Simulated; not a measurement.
# Direct or indirect: SnBr2 sheet (P-3m1)

```xyz
3
Lattice="4.3753 0.0000 0.0000 -2.1876 3.7891 0.0000 0.0000 0.0000 18.3500" Properties=species:S:1:pos:R:3 pbc="T T T"
Sn    0.0000    2.5261    9.1750
Br    0.0000    0.0000   10.8489
Br    2.1876    1.2630    7.5011
```

Method: PBE, independent particles, without spin-orbit coupling, line width 0.1 eV (Gaussian). The band structure gives a fundamental gap of 2.20 eV. The spectrum of vertical transitions near the edge:

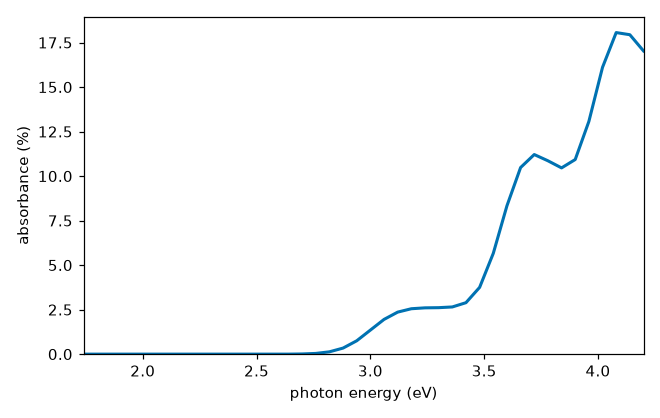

Question: Is the gap direct or indirect, and about where do vertical transitions set in?

Answer: Indirect, by the band path, whose least direct gap is 2.71 eV. The curves fit this: they stay near zero above 2.20 eV and rise only from about 2.7 eV, though a forbidden direct transition would look alike. Lines are broadened by 0.1 eV, which spreads the edge, and phonons, which would give weak absorption from the fundamental gap up, are left out.

Note: cells built here by substitution need not match a known phase.

What the underlying runs cost (PBE, SnBr2, 3 atoms, cutoff 420 eV), all on 4 threads of Intel Xeon 6975P-C (Granite Rapids), shared host:

| run | k-mesh | dense mesh | wall time |
| --- | --- | --- | --- |
| cell relaxation | 9×9×1 | – | 12 s |
| SCF and bands | 7×7×1 | – | 2.2 s |
| SCF and optical response | 7×7×1 | 12×12×1 | 12 s |

[Logs are printed without paths, hosts, clocks, repeated set-up lines and the standing remarks that a program may print on its own settings, such as how far it seeks lower states.]
